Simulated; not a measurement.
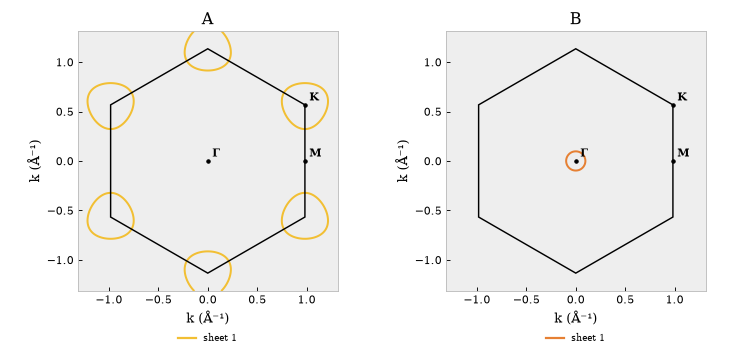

Constant-energy contours of a single layer of HfIN (space group of the slab cell P-3m1) near its two band edges (0.10 eV into the valence band, 0.30 eV into the conduction band), in unknown order.

Level of theory: DFT PBE, spin-orbit coupling, plane waves, PAW; levels and slopes on a dense k mesh at the converged density. Non-magnetic. With an inversion centre and no moment every band is doubly degenerate; a pair is shown and named once. k mesh for the levels: 36×36×1. Unrelaxed database geometry. The cell comes from a database of computed structures, not from a measurement.

Masses come from a second pass at points close to the extrema; at the energies drawn a band may no longer be parabolic.

### Which panel shows the holes and which the electrons?

B shows the valence band (holes), A the conduction band (electrons).

### Describe the extrema and the gap.

Valence band (extrema up to 0.10 eV from the edge): one maximum at Γ, mass 0.34 mₑ in all directions. Band pair 95/96 forms the valence edge.
Conduction band (extrema up to 0.30 eV from the edge): two equivalent minima at K, mass 0.72 mₑ in all directions. Band pair 97/98 forms the conduction edge.
The gap is indirect, 0.57 eV at this level of theory, which underestimates gaps and can reorder valleys that lie close.

Run time: the run behind this (6 atoms in its input) needed 19 min of wall time on 2 threads of Arm Neoverse V1, with a peak memory of 3.1 GiB. Launch command: `dft run input.yaml --threads 2 --pin off --max-ram 5120MiB --backend cpu --events-out ev --progress --plain --runs-dir out`. The host was shared with other jobs. The program was a development build.
